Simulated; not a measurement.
# H2O (triplet): wave-function methods side by side at distance H1–H2 along a hydrogen transfer = 0.910 Å, cc-pVDZ, part 2 of 2

Gaussian basis; cc-pVDZ, core rule «outside noble gas», up to 1 orbitals frozen. Earlier steps stand in the parts before.

## 10. CCSDTQ on UHF

Contents of in.yaml:

```yaml
crystal:
  periodic: [false, false, false]
  atoms:
    - {symbol: H, position_ang: [0.000000, 0.000000, -0.958667]}
    - {symbol: H, position_ang: [0.000000, 0.000000, -0.048667]}
    - {symbol: O, position_ang: [0.000000, 0.000000, 1.007333]}
basis:
  gaussian: {orbitals: cc-pVDZ}
magnetization: {spin_polarized: true, initial_magnetization: 2}
correlation: {method: ccsdtq, electrons: outside_noble_gas}
```

Started as:

```console
$ dft run in.yaml --threads 2 --pin off --events-out ev --progress --plain --max-ram 23808MiB --backend cuda --devices 0, --max-vram 18GiB
```

The log of the run:

```text
Functional definition: HF
  name "HF"
  cite "Fock, Z. Phys. 61, 126 (1930) doi:10.1007/BF01340294"
  parent pbe
  exchange = exact_x
  correlation = 0
356 factors; integrals over basis functions are off by at most 1.0e-7 eV
mean field evaluation 1: about -2063.6388 eV, gradient 9.5e0 eV
mean field evaluation 2: about -2063.6394 eV, gradient 9.5e0 eV
mean field evaluation 4: about -2064.2908 eV, gradient 1.5e0 eV
mean field evaluation 8: about -2064.3172 eV, gradient 3.1e-3 eV
mean field evaluation 16: about -2064.3152 eV, gradient 2.1e-1 eV
mean field evaluation 32: about -2062.2347 eV, gradient 2.0e-6 eV
mean field evaluation 64: about -2062.2346 eV, gradient 4.6e-2 eV
mean field evaluation 96: about -2064.3111 eV, gradient 4.7e-1 eV
mean field -2064.31719108 eV, -75.8622575278 hartree, gradient 2.1e-6 eV, S^2 2.032424; 5 other end points of the search recorded, 0 dependent functions left out
determinant -2064.31719108 eV, -75.8622575278 hartree, with singles and doubles -2069.06678769 eV, -76.0368019838 hartree
determinant -2062.23468816 eV, -75.7857269569 hartree, with singles and doubles -2066.56691333 eV, -75.9449332957 hartree
1 core orbitals not correlated: weight in the atoms' cores, before any rotation towards them, 1.000 or more for the frozen orbitals, at most 0.000 for the correlated occupied ones
reference -2064.31719108 eV, -75.8622575278 hartree; 5, 3 occupied and 18, 20 virtual orbitals, 356 factors
second order -4.21524193 eV of doubles, -0.00000000 eV of singles
cycle   1  -4.57427742 eV  change   -3.6e-1 eV  update   4.5e-2
cycle   2  -4.79043133 eV  change   -2.2e-1 eV  update   2.0e-2
cycle   3  -4.83136856 eV  change   -4.1e-2 eV  update   9.5e-3
cycle   4  -4.82665236 eV  change    4.7e-3 eV  update   3.2e-3
cycle   5  -4.82763926 eV  change   -9.9e-4 eV  update   1.2e-3
cycle   6  -4.82813360 eV  change   -4.9e-4 eV  update   4.8e-4
cycle   7  -4.82818269 eV  change   -4.9e-5 eV  update   2.3e-4
cycle   8  -4.82825199 eV  change   -6.9e-5 eV  update   9.6e-5
cycle   9  -4.82827924 eV  change   -2.7e-5 eV  update   4.1e-5
cycle  10  -4.82826769 eV  change    1.2e-5 eV  update   1.8e-5
cycle  11  -4.82827160 eV  change   -3.9e-6 eV  update   6.6e-6
cycle  12  -4.82827269 eV  change   -1.1e-6 eV  update   2.7e-6
cycle  13  -4.82827278 eV  change   -9.2e-8 eV  update   1.1e-6
cycle  14  -4.82827345 eV  change   -6.7e-7 eV  update   5.7e-7
cycle  15  -4.82827384 eV  change   -3.9e-7 eV  update   3.2e-7
Total energy: -2069.14546492 eV, -76.0396933187 hartree
```

It took 15 s on 1 × H100 (card shared with other runs) with 2 threads of AMD EPYC 7R13, shared host; peak host memory 0.83 GiB.

From the report: ⟨S²⟩ of the determinant 2.032 (pure triplet: 2.00); correlation -4.8283 eV; T1 0.013; largest double amplitude 0.06.

## 11. CASSCF and MRCISD+Q, 4 electrons in 4 orbitals

in.yaml, as its differences from that of step 10:

```diff
@@ -8,3 +8,3 @@
   gaussian: {orbitals: cc-pVDZ}
-magnetization: {spin_polarized: true, initial_magnetization: 2}
-correlation: {method: ccsdtq, electrons: outside_noble_gas}
+magnetization: {spin_polarized: false, initial_magnetization: 2}
+correlation: {method: fic_mrcisd_q, electrons: outside_noble_gas, active_space: {window: {electrons: 4, orbitals: 4}}}
```

Started as:

```console
$ dft run in.yaml --threads 1 --pin off --events-out ev --progress --plain --max-ram 3968MiB --backend cpu
```

The log of the run:

```text
Functional definition: HF
  name "HF"
  cite "Fock, Z. Phys. 61, 126 (1930) doi:10.1007/BF01340294"
  parent pbe
  exchange = exact_x
  correlation = 0
213 factors; integrals over basis functions are off by at most 1.3e-3 eV
mean field evaluation 1: about -2063.4635 eV, gradient 1.0e1 eV
mean field evaluation 2: about -2063.4640 eV, gradient 1.0e1 eV
mean field evaluation 4: about -2063.9104 eV, gradient 2.0e0 eV
mean field evaluation 8: about -2063.9312 eV, gradient 1.4e-1 eV
mean field evaluation 16: about -2062.0623 eV, gradient 3.0e-2 eV
mean field evaluation 32: about -2063.5139 eV, gradient 8.8e0 eV
mean field -2063.93176084 eV, -75.8480932278 hartree, gradient 4.0e-6 eV, S^2 2.000000; 5 other end points of the search recorded, 0 dependent functions left out
reference -2063.93176084 eV, -75.8480932278 hartree; 6, 4 occupied and 18, 20 virtual orbitals, 213 factors
state -2064.80595267 eV, -75.8802191850 hartree
contracted CI cycle   1: correlation 0.00000000 eV, 0.0000000000 hartree, residual 2.23e1 eV
contracted CI cycle   2: correlation -4.04552346 eV, -0.1486702450 hartree, residual 3.08e0 eV
contracted CI cycle   3: correlation -4.14422275 eV, -0.1522973772 hartree, residual 6.89e-1 eV
contracted CI cycle   4: correlation -4.14961921 eV, -0.1524956933 hartree, residual 1.65e-1 eV
contracted CI cycle   5: correlation -4.14994683 eV, -0.1525077330 hartree, residual 5.39e-2 eV
contracted CI cycle   6: correlation -4.14998205 eV, -0.1525090274 hartree, residual 1.72e-2 eV
contracted CI cycle   7: correlation -4.14998558 eV, -0.1525091572 hartree, residual 5.16e-3 eV
contracted CI cycle   8: correlation -4.14998590 eV, -0.1525091690 hartree, residual 1.55e-3 eV
contracted CI cycle   9: correlation -4.14998593 eV, -0.1525091701 hartree, residual 5.15e-4 eV
state -2064.80595267 eV, -75.8802191850 hartree; corrected -2069.12606886 eV, -76.0389805265 hartree
Total energy: -2069.12606886 eV, -76.0389805265 hartree
```

Run time: 0.55 s. Hardware: 1 thread of AMD EPYC 7R13, shared host.

From the report: 18 determinants; active occupations 1.97, 1.00, 1.00, 0.03.

## 12. CASSCF and NEVPT2, 4 electrons in 4 orbitals

in.yaml, as its differences from that of step 11:

```diff
@@ -9,2 +9,2 @@
 magnetization: {spin_polarized: false, initial_magnetization: 2}
-correlation: {method: fic_mrcisd_q, electrons: outside_noble_gas, active_space: {window: {electrons: 4, orbitals: 4}}}
+correlation: {method: sc_nevpt2, electrons: outside_noble_gas, active_space: {window: {electrons: 4, orbitals: 4}}}
```

The command is unchanged.

The log of the run:

```text
Functional definition: HF
  name "HF"
  cite "Fock, Z. Phys. 61, 126 (1930) doi:10.1007/BF01340294"
  parent pbe
  exchange = exact_x
  correlation = 0
213 factors; integrals over basis functions are off by at most 1.3e-3 eV
mean field evaluation 1: about -2063.4635 eV, gradient 1.0e1 eV
mean field evaluation 2: about -2063.4640 eV, gradient 1.0e1 eV
mean field evaluation 4: about -2063.9104 eV, gradient 2.0e0 eV
mean field evaluation 8: about -2063.9312 eV, gradient 1.4e-1 eV
mean field evaluation 16: about -2062.0623 eV, gradient 3.0e-2 eV
mean field evaluation 32: about -2063.5139 eV, gradient 8.8e0 eV
mean field -2063.93176084 eV, -75.8480932278 hartree, gradient 4.0e-6 eV, S^2 2.000000; 5 other end points of the search recorded, 0 dependent functions left out
reference -2063.93176084 eV, -75.8480932278 hartree; 6, 4 occupied and 18, 20 virtual orbitals, 213 factors
state -2064.80595267 eV, -75.8802191850 hartree
state -2064.80595267 eV, -75.8802191850 hartree; corrected -2068.65532515 eV, -76.0216810144 hartree
Total energy: -2068.65532515 eV, -76.0216810144 hartree
```

Wall time 0.31 s (1 thread of AMD EPYC 7R13, shared host).

From the report: 18 determinants; active occupations 1.97, 1.00, 1.00, 0.03.

## 13. CASSCF and MRCISD+Q, 8 electrons in 6 orbitals

in.yaml, as its differences from that of step 12:

```diff
@@ -9,2 +9,2 @@
 magnetization: {spin_polarized: false, initial_magnetization: 2}
-correlation: {method: sc_nevpt2, electrons: outside_noble_gas, active_space: {window: {electrons: 4, orbitals: 4}}}
+correlation: {method: fic_mrcisd_q, electrons: outside_noble_gas, active_space: {window: {electrons: 8, orbitals: 6}, shells: [{species: H, l: s, shell: 1}, {species: O, l: s, shell: 2}, {species: O, l: p, shell: 2}]}}
```

Same command.

The log of the run:

```text
Functional definition: HF
  name "HF"
  cite "Fock, Z. Phys. 61, 126 (1930) doi:10.1007/BF01340294"
  parent pbe
  exchange = exact_x
  correlation = 0
356 factors; integrals over basis functions are off by at most 1.0e-7 eV
mean field evaluation 1: about -2063.4635 eV, gradient 1.0e1 eV
mean field evaluation 2: about -2063.4640 eV, gradient 1.0e1 eV
mean field evaluation 4: about -2063.9104 eV, gradient 2.0e0 eV
mean field evaluation 8: about -2063.9312 eV, gradient 1.4e-1 eV
mean field evaluation 16: about -2062.0623 eV, gradient 3.0e-2 eV
mean field evaluation 32: about -2063.5137 eV, gradient 8.8e0 eV
mean field -2063.93177379 eV, -75.8480937037 hartree, gradient 4.0e-6 eV, S^2 2.000000; 5 other end points of the search recorded, 0 dependent functions left out
reference -2063.93177379 eV, -75.8480937037 hartree; 6, 4 occupied and 18, 20 virtual orbitals, 356 factors
state -2064.88266477 eV, -75.8830383025 hartree
contracted CI cycle   1: correlation 0.00000000 eV, 0.0000000000 hartree, residual 2.22e1 eV
contracted CI cycle   2: correlation -3.95494891 eV, -0.1453416916 hartree, residual 3.56e0 eV
contracted CI cycle   3: correlation -4.07981598 eV, -0.1499304717 hartree, residual 7.51e-1 eV
contracted CI cycle   4: correlation -4.08616779 eV, -0.1501638965 hartree, residual 1.77e-1 eV
contracted CI cycle   5: correlation -4.08648768 eV, -0.1501756523 hartree, residual 3.65e-2 eV
contracted CI cycle   6: correlation -4.08650140 eV, -0.1501761566 hartree, residual 7.78e-3 eV
contracted CI cycle   7: correlation -4.08650199 eV, -0.1501761783 hartree, residual 1.44e-3 eV
contracted CI cycle   8: correlation -4.08650201 eV, -0.1501761791 hartree, residual 2.79e-4 eV
state -2064.88266477 eV, -75.8830383025 hartree; corrected -2069.13190595 eV, -76.0391950356 hartree
Total energy: -2069.13190595 eV, -76.0391950356 hartree
Checks for a lower state left out: starts, orbital_swaps
```

Wall time 0.49 s (1 thread of AMD EPYC 7R13, shared host).

From the report: 56 determinants; active occupations 2.00, 2.00, 1.97, 1.00, 1.00, 0.03.

## 14. CASSCF and NEVPT2, 8 electrons in 6 orbitals

Contents of in.yaml:

```yaml
crystal:
  periodic: [false, false, false]
  atoms:
    - {symbol: H, position_ang: [0.000000, 0.000000, -0.958667]}
    - {symbol: H, position_ang: [0.000000, 0.000000, -0.048667]}
    - {symbol: O, position_ang: [0.000000, 0.000000, 1.007333]}
basis:
  gaussian: {orbitals: cc-pVDZ}
magnetization: {spin_polarized: false, initial_magnetization: 2}
correlation: {method: sc_nevpt2, electrons: outside_noble_gas, active_space: {window: {electrons: 8, orbitals: 6}, shells: [{species: H, l: s, shell: 1}, {species: O, l: s, shell: 2}, {species: O, l: p, shell: 2}]}}
```

Same command.

The log of the run:

```text
Functional definition: HF
  name "HF"
  cite "Fock, Z. Phys. 61, 126 (1930) doi:10.1007/BF01340294"
  parent pbe
  exchange = exact_x
  correlation = 0
356 factors; integrals over basis functions are off by at most 1.0e-7 eV
mean field evaluation 1: about -2063.4635 eV, gradient 1.0e1 eV
mean field evaluation 2: about -2063.4640 eV, gradient 1.0e1 eV
mean field evaluation 4: about -2063.9104 eV, gradient 2.0e0 eV
mean field evaluation 8: about -2063.9312 eV, gradient 1.4e-1 eV
mean field evaluation 16: about -2062.0623 eV, gradient 3.0e-2 eV
mean field evaluation 32: about -2063.5137 eV, gradient 8.8e0 eV
mean field -2063.93177379 eV, -75.8480937037 hartree, gradient 4.0e-6 eV, S^2 2.000000; 5 other end points of the search recorded, 0 dependent functions left out
reference -2063.93177379 eV, -75.8480937037 hartree; 6, 4 occupied and 18, 20 virtual orbitals, 356 factors
state -2064.88266477 eV, -75.8830383025 hartree
state -2064.88266477 eV, -75.8830383025 hartree; corrected -2068.43066683 eV, -76.0134249734 hartree
Total energy: -2068.43066683 eV, -76.0134249734 hartree
Checks for a lower state left out: starts, orbital_swaps
```

Run time: 0.19 s. Hardware: 1 thread of AMD EPYC 7R13, shared host.

From the report: 56 determinants; active occupations 2.00, 2.00, 1.97, 1.00, 1.00, 0.03.

## 15. How many determinants matter

Natural occupations of the CASSCF valence state about the gap (report; correlated orbitals 1 to 6): 2.000, 1.998, 1.971, 1.001, 1.000, 0.030. The count of effectively unpaired electrons, Σ n²(2 − n)², is 2.01; a single determinant of this spin has 2.

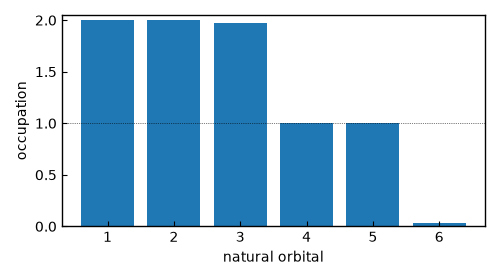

Natural occupations of the CASSCF valence state.

## 16. The ladder

The yardstick is UCCSDTQ, where the cluster series has nearly closed. Rows without a time come out of other runs: HF, MP2 and CCSD of CCSD(T), CCSDT of CCSDT(Q), CASSCF and MRCISD of the multireference runs. The times of RCCSD(T), UCCSD(T) include forces.

Differences are taken before rounding.

```
          method  energy from the lowest RHF (kcal/mol)  from UCCSDTQ (kcal/mol)        time
             RHF                                   0.00                  +120.23            
             UHF                                  -8.89                  +111.34            
            RMP2                                -107.69                   +12.54            
            UMP2                                -106.09                   +14.14            
            CISD                                -114.51                    +5.72      0.54 s
           RCCSD                                -118.20                    +2.03            
           UCCSD                                -118.42                    +1.81            
        RCCSD(T)                                -119.82                    +0.41      0.73 s
        UCCSD(T)                                -119.87                    +0.36      0.73 s
         BCCD(T)                                -119.84                    +0.39       0.7 s
          RCCSDT                                -120.02                    +0.21            
          UCCSDT                                -120.06                    +0.17            
       RCCSDT(Q)                                -120.20                    +0.03       3.4 s
       UCCSDT(Q)                                -120.22                    +0.01       3.1 s
         RCCSDTQ                                -120.21                    +0.02   7 s (GPU)
         UCCSDTQ                                -120.23                        0  15 s (GPU)
     CASSCF pair                                 -20.16                  +100.07            
     NEVPT2 pair                                -108.93                   +11.30      0.31 s
     MRCISD pair                                -115.86                    +4.37            
   MRCISD+Q pair                                -119.78                    +0.45      0.55 s
  CASSCF valence                                 -21.93                   +98.30            
  NEVPT2 valence                                -103.75                   +16.48      0.19 s
  MRCISD valence                                -116.17                    +4.07            
MRCISD+Q valence                                -119.92                    +0.31      0.49 s
```

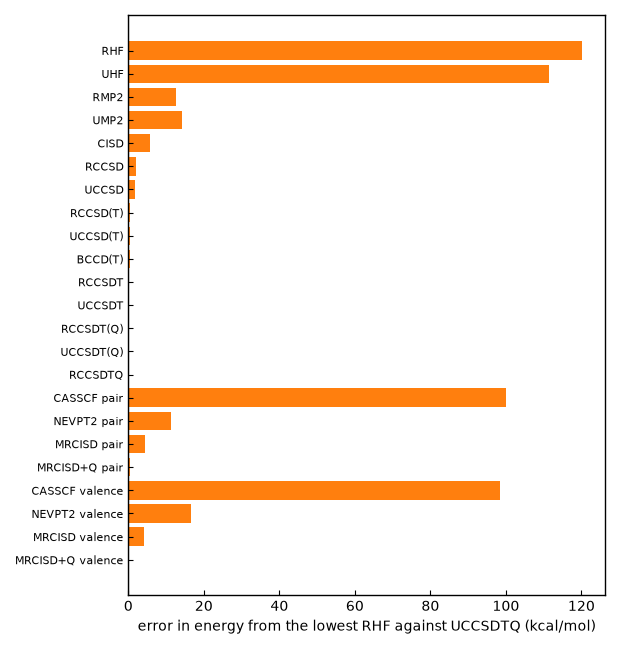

Deviations from UCCSDTQ, method by method.

Some runs used a GPU and others CPU threads alone; cost is compared among the CPU runs only.

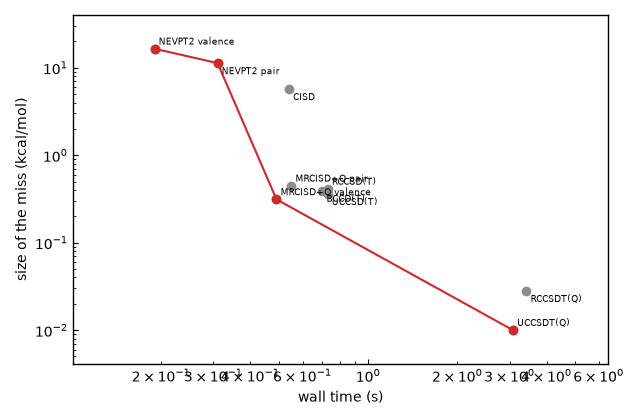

Miss against cost. Red marks the levels that no quicker level drawn beats. Misses under 0.01 kcal/mol are drawn at that value. Times are from a shared host. Runs this short are mostly start-up, so their order is noise.

## 17. Results

The summary covers parts 1 to 2.

| quantity | value |
| --- | --- |
| UCCSDTQ below the RHF energy | -5.2137 eV |
| RMP2 from UCCSDTQ | +12.54 kcal/mol |
| UMP2 from UCCSDTQ | +14.14 kcal/mol |
| RCCSD from UCCSDTQ | +2.03 kcal/mol |
| RCCSD(T) from UCCSDTQ | +0.41 kcal/mol |
| UCCSD(T) from UCCSDTQ | +0.36 kcal/mol |
| RCCSDT(Q) from UCCSDTQ | +0.03 kcal/mol |
| UCCSDT(Q) from UCCSDTQ | +0.01 kcal/mol |
| NEVPT2 pair from UCCSDTQ | +11.30 kcal/mol |
| MRCISD+Q pair from UCCSDTQ | +0.45 kcal/mol |
| NEVPT2 valence from UCCSDTQ | +16.48 kcal/mol |
| levels within 1 kcal/mol (43 meV) | RCCSD(T), UCCSD(T), BCCD(T), RCCSDT, UCCSDT, RCCSDT(Q), UCCSDT(Q), RCCSDTQ, MRCISD+Q pair, MRCISD+Q valence |
| T1 diagnostic | 0.025 |
| effectively unpaired electrons | 2.01 |

What this shows: RCCSD(T) lands +0.41 kcal/mol from the yardstick (0.3 % of the correlation energy). One determinant dominates. Of the multireference levels listed MRCISD+Q valence comes nearest in total energy (+0.31 kcal/mol), which doesn't show that its space is the better one. These misses are within one basis, not against nature; the frozen cores of restricted and unrestricted runs differ, which can shift their rows.
